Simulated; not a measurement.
# Migration path: V_H in MgH₂

An H vacancy in MgH₂ (P4₂/mnm), in a supercell of 72 atoms. A path for an H atom between two relaxed sites was found by the nudged elastic band method with five images, the highest of which climbs to the saddle (PBEsol). Points are images; the line only guides the eye.

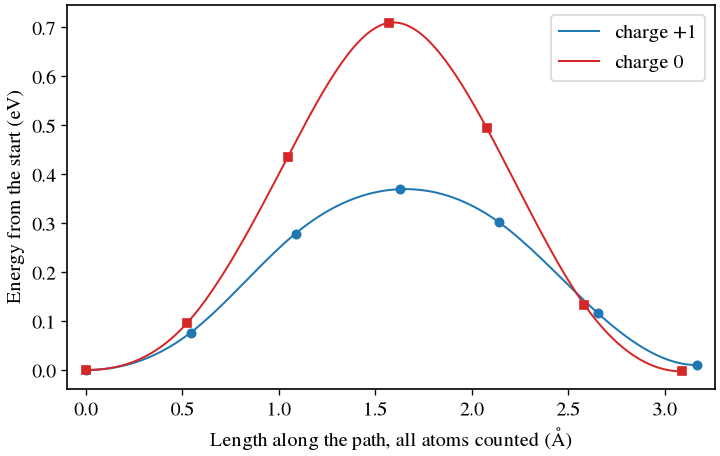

The hop is easiest in charge state +1 and hardest in 0. The barrier in charge state +1 is 0.37 eV, the same both ways to within 0.01 eV. At the highest image the moving H atom is 1.87 Å from its nearest neighbour, a Mg atom, against 1.92 Å at the start. The barrier in charge state 0 is 0.71 eV, the same both ways to within 0.01 eV. With an assumed attempt frequency of 10¹³ per second, that means about 6.2 × 10⁶ hops per second at 300 K in charge state +1. No image-charge correction is applied; it largely cancels along a path at fixed charge.

Values given without a source come from calculations.

Wall times of the underlying runs (nudged elastic band, Mg24H47, 71 atoms, k-mesh 1×1×1, cutoff 420 eV), all on 4 threads of Arm Neoverse V2, shared host:

| level | charge | wall time |
| --- | --- | --- |
| PBEsol | +1 | 2.5 min |
| PBEsol, spin-polarised | 0 | 7.1 min |
